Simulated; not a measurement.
# BP (F-43m): P_B, q = 0, part 2 of 2

Aim: the structure, spin and electronic states of P_B in BP (F-43m) with charge 0. The model is a cell of 54 host atoms with 1 B taken out and 1 P put in.

Plane-wave PAW DFT, r2SCAN; relaxation and single points of a defect supercell.

So far: The starting structure; Relaxing the atoms, r2SCAN.

## Step 3: Single point on the relaxed structure

Level of this step: plane-wave PAW DFT, r2SCAN; single point of a neutral defect supercell on the structure relaxed with r2SCAN; PAW set soft_1.

This run also reports how far each state near the gap is spread.

Input file q0.point/input.yaml:

```yaml
crystal:
  checkpoint: "../q0.relax.run"
  host: checkpoint
basis:
  ecutwfc: 500
  xc_grid: 2
hamiltonian:
  xc: r2scan
  pseudopotentials: { kind: paw, paw: { folder: soft_1 } }
kpoints:
  mp_grid: { grid: [2, 2, 2], shift: [0.5, 0.5, 0.5] }
scf:
  occupations: { method: fixed }
  max_iter: 100
output:
  forces: true
  eigenvalues: true
  charged_corrections:
    epsilon: 9.31
    static_epsilon: 9.42
    defect_position: [0.666667, 0.333333, 0.666667]
  eigenstates: { localisation: true }
  populations: true
  band_densities: [{ bands: [v1, v1] }, { bands: [c1, c1] }]
  write_density: true
  write_potential: true
  volumetric_format: npy
checkpoint:
  read: "../q0.relax.run"
  write: "../q0.point.run"
  compress: false
  write_wavefunctions: false
  write_every: 100000
```

On the command line:

```
dft run input.yaml --threads 4 --pin off --max-ram 7536MiB --backend cpu --events-out ev --progress --plain --runs-dir out
```

Numbers of over 12 decimals in the logs are rounded to 6 here.

Output:

```text
[...]
crystal.checkpoint: the structure is that of <dir>, a `relax` run, at its step 6: its result, under r2scan at a charge of 0 e; 54 atoms read, 0 with a starting moment; crystal.structure_sha256 for this input is
[...]
Crystal: 54 atoms, lattice volume = 630.129 Å³
Basis set: ecut = 500 eV, 16049 PW (Γ), exchange–correlation on 144×144×144 points (8 copies of the dense FFT grid, shifted against one another)
Bands: 163, of which v1, the nominal top of the filled ones, is band 109 counted from 1 (108 counted from 0)
Symmetry: 1 space group operations
[...]
k-points: 4 of 8 (time reversal used)
[...]
SCF iter   1: F=—  HF=-25349.274543 eV  |F-HF|=—  |Δ(HF+E_count)|=         —  Δρ=6.99e-7  dr2=2.34e-9  dr2_τ=4.32e-11  ethr=3.40e-12  ⟨swp⟩=3.0  Hψ=1533  notcnv=0
[...]
SCF iter   2: F=-25349.274543 eV  HF=-25349.274543 eV  |F-HF|=6.58e-10  |Δ(HF+E_count)|=   1.05e-9  Δρ=4.38e-7  dr2=9.16e-10  dr2_τ=1.56e-11  ethr=1.07e-12  ⟨swp⟩=8.0  Hψ=2976  notcnv=0
SCF 1 converged in 2 iterations: F = -25349.274543 eV  dr2 = 9.16e-10
[...]
SCF converged after 2 iterations
Free energy (F): -25349.274543 eV
[...]
Internal energy: -25349.274543 eV  (E = F + TS)
E sigma→0 (E₀):  -25349.274543 eV
Fermi energy:    10.764598 eV
[...]
--- Forces (eV/Å), atoms counted from 1 ---
  atom   1  B     -0.00083369    -0.00003479    -0.00236882
  atom   2  P      0.00083075     0.00106614    -0.00435860
  [... 19 atoms left out ...]
  atom  22  P      0.00997350     0.01378353     0.01257141
  [... 1 atom left out ...]
  atom  24  P      0.00242944    -0.00772320     0.00095768
  [... 3 atoms left out ...]
  atom  28  P      0.00142536     0.00132008    -0.00353180
  atom  29  B      0.00123628    -0.00115985     0.00056540
  [... 10 atoms left out ...]
  atom  40  P     -0.00480378    -0.00283416     0.00041550
  atom  41  B     -0.00025115    -0.00015906    -0.00083343
  [... 1 atom left out ...]
  atom  43  B      0.00002561    -0.00053250     0.00215842
  [... 1 atom left out ...]
  atom  45  B      0.00150655    -0.00040841     0.00118722
  [... 1 atom left out ...]
  atom  47  P     -0.01526932    -0.00475856    -0.01104410
  [... 5 atoms left out ...]
  atom  53  B     -0.00088685    -0.00020842    -0.00059272
  [... 1 atom left out ...]
  max |Σ_I F_I| component: 2.00e-3 eV/Å
--- Band table (eV) ---
[...]
[... further k-points left out ...]
--- Löwdin populations: 54 sites ---
  site symbol       q [e]
     0      B      3.6467
     1      P      4.2862
  [... 19 atoms left out ...]
    21      P      4.3489
  [... 1 atom left out ...]
    23      P      4.3533
  [... 3 atoms left out ...]
    27      P      4.3534
    28      B      3.6526
  [... 10 atoms left out ...]
    39      P      4.3533
    40      B      3.6524
  [... 1 atom left out ...]
    42      B      3.6571
  [... 1 atom left out ...]
    44      B      3.6525
  [... 1 atom left out ...]
    46      P      4.7544
  [... 5 atoms left out ...]
    52      B      3.6570
  [... 1 atom left out ...]
  spilling = 0.009869 (of n_electrons = 218.000000)
--- Band densities, each state counted as filled ---
  window                                       electrons  max residual (eV)  cut levels
  bands: [v1, v1]                               2.000000             2.6e-9           0
  bands: [c1, c1]                               2.000000             1.5e-5           1
```

Run time: 43 s. Hardware: 4 threads of Arm Neoverse N1, shared host; peak memory 2.6 GiB; 2.8 min of CPU time.

States next to the filling edge at the first k-point, on the run's own zero (eigenstates.tsv). The participation number counts the atoms that a state is spread over, of 54; bands count from 0.

```
spin  band  energy (eV)  occupation  participation  largest share on  share
both   103        8.139        2.00           52.9               B21   0.02
both   104        8.139        2.00           52.9               B21   0.02
both   105        8.332        2.00           51.5               B21   0.03
both   106        9.081        2.00           52.5                B1   0.02
both   107        9.081        2.00           52.5               B27   0.02
both   108       10.560        2.00           22.7               P47   0.11
both   109       10.965        0.00           32.6               P47   0.10
both   110       10.966        0.00           32.7               P47   0.10
both   111       11.177        0.00           29.2               P47   0.11
both   112       11.359        0.00           44.5               P24   0.05
both   113       11.359        0.00           44.5               P40   0.05
```

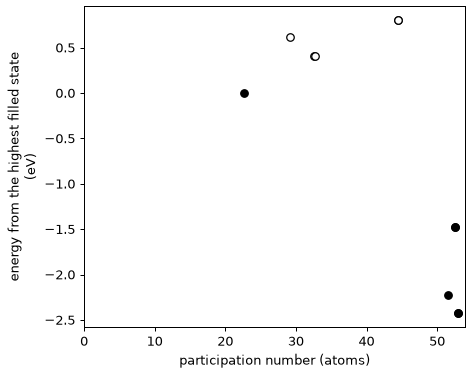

States next to the filling edge at the first k-point: energy against spread. Filled marks are occupied, open marks empty.

Under r2SCAN at the first k-point of a 2×2×2 shifted mesh, the highest filled state is spread over 23 of 54 atoms, and the lowest empty one, 0.41 eV above it, is spread over 33 of 54 atoms.

Löwdin populations of the atoms near the centre, and their excess over far atoms of the same element, which can also hold differences between inequivalent host sites (the log counts sites from 0):

| atom | distance from the centre (Å) | electrons | excess |
| --- | --- | --- | --- |
| P47 | 0.06 | 4.754 | 0.462 |
| P22 | 2.11 | 4.349 | 0.056 |
| P28 | 2.19 | 4.353 | 0.061 |
| P24 | 2.19 | 4.353 | 0.060 |
| P40 | 2.20 | 4.353 | 0.061 |
| B29 | 3.22 | 3.653 | 0.008 |
| B45 | 3.22 | 3.652 | 0.008 |
| B41 | 3.22 | 3.652 | 0.008 |

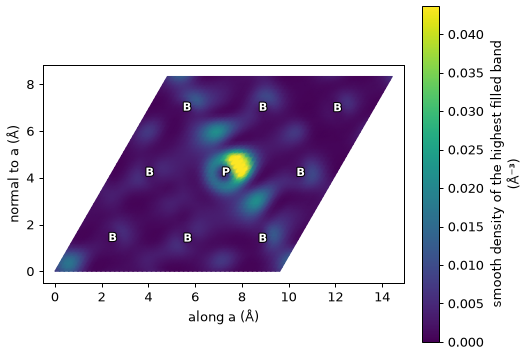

Smooth density of the highest filled band in the ac plane at fractional y = 0.333, through the centre, with atoms of B and P within 0.45 Å of it.

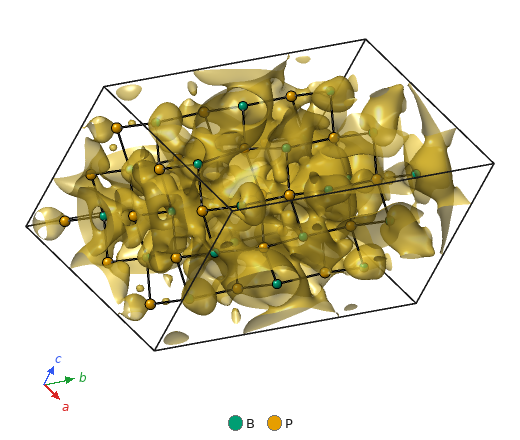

Surface of smooth density of the highest filled band = 0.0027 Å⁻³, which holds about 70 % of the integral of its size.

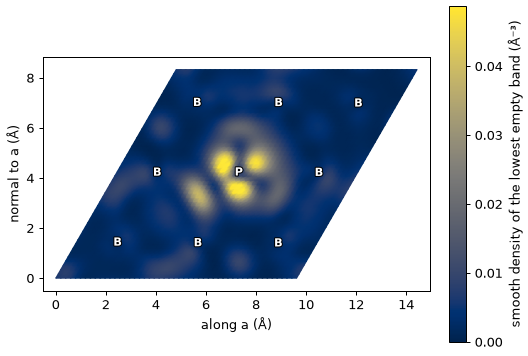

Smooth density of the lowest empty band in the ac plane at fractional y = 0.333, through the centre, with atoms of B and P within 0.45 Å of it.

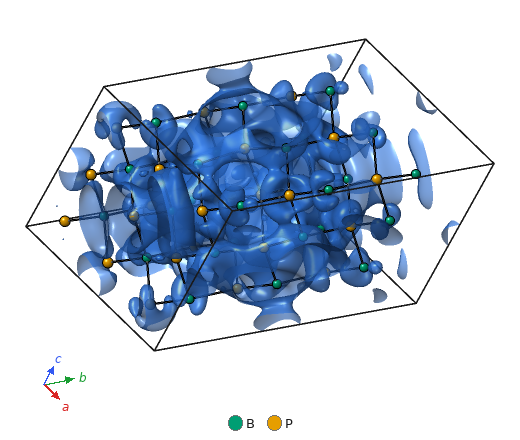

Surface of smooth density of the lowest empty band = 0.0026 Å⁻³, which holds about 70 % of the integral of its size.

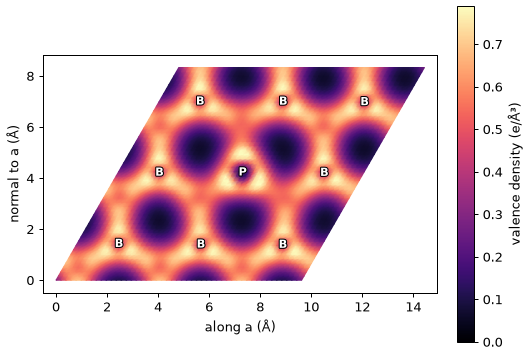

Valence density in the ac plane at fractional y = 0.333, through the centre, with atoms of B and P within 0.45 Å of it. It is the smooth field of the valence electrons, not physical close to the nuclei.

From the caveats of place-levels on the r2SCAN run of this state at a 2×2×2 shifted mesh, each cut to its opening words:

- charge 0: its alignment with the host at atomic sites is doubtful: the mean over the far sites moves by -0.0820 eV from their farther parts to their nearer, more than [...]

## Step 4: Results

```json
{
 "charge": "0",
 "total moment": "none, the run has no spin polarisation",
 "energy gained in the first finished relaxation of this state as set up": "3.33 eV, from the randomly displaced start",
 "largest displacement from the ideal sites": "0.23 Å",
 "neighbours of P47": "P 2.17, P 2.17, P 2.17, P 2.17, B 3.18, B 3.18, B 3.18, B 3.24, B 3.24, B 3.24, B 3.24, B 3.24, B 3.24 Å",
 "move of P47 off its site": "0.06 Å",
 "highest filled state at the first k-point": "spread over 23 of 54 atoms",
 "lowest empty state at the first k-point": "0.41 eV above it, spread over 33 of 54 atoms"
}
```

At charge 0 the cell relaxes by 3.33 eV from its start (a figure that depends in part on that start) in its first finished relaxation; after the last one (r2SCAN) atoms stand up to 0.23 Å from the ideal sites; at the first k-point the highest filled state is spread over 23 of 54 atoms and the lowest empty one lies 0.41 eV above it. place-levels (r2SCAN) holds charge 0 at 0 μB (lowest) and 2 μB (0.47 eV over the lowest), and puts (+1/0) at 1.10 eV and (0/−1) at 1.49 eV (with band filling) (no change of the lowest state) above the valence top, with a gap of 1.41 eV. The energy fell by 3.334 eV from the randomly displaced start; against the sites as typed, P28 ends farthest off, by 0.23 Å, once the mean shift is taken out. What this leaves open: r2SCAN makes the gap too small and tends to spread out bound carriers.

[Logs are printed without paths, hosts, clocks, repeated set-up lines and the standing remarks that a program may print on its own settings, such as how far it seeks lower states.]

[Hosts, paths, dates, database ids (printed as entryN), source tags and the programs' standing remarks are cut or masked in the printed files.]

[A defect's name tells the site on which it was built; relaxed atoms can leave that site.]

[For some hosts the program warned that the k-mesh of the response run may be too coarse for force constants and the static dielectric constant; such warnings are not shown here.]
